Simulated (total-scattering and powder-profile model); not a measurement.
# Small-angle scattering by a nanoparticle of MgAl₂Cl₈

A sphere 1.6 nm across, with 78 atoms, was cut from crystalline MgAl₂Cl₈, and its scattering of neutrons was summed over all pairs of atoms. It lies in vacuum.

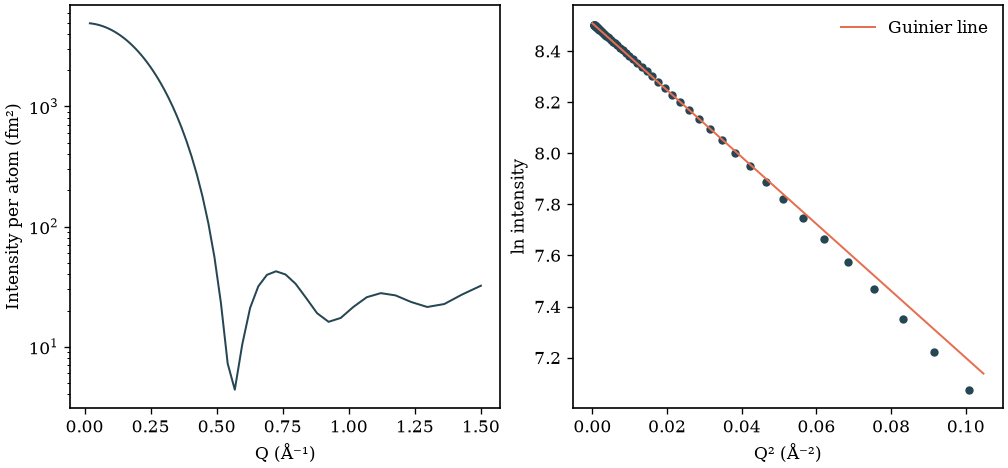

At small Q the intensity follows exp(−Q²R_g²/3). The slope of ln I against Q² is −13.1 Å², so R_g = √(3 × 13.1) = 6.3 Å; the atoms' positions give 6.2 Å. For a smooth sphere R_g = √(3/5) R, 6.2 Å for the radius of 8 Å. The first minimum, at 0.56 Å⁻¹, tells the size too: a sphere has it where QR = 4.49, so R = 8.0 Å. Whether MgAl₂Cl₈ takes this structure at room conditions isn't tested here.

Unless a measurement is named, the values are calculated.
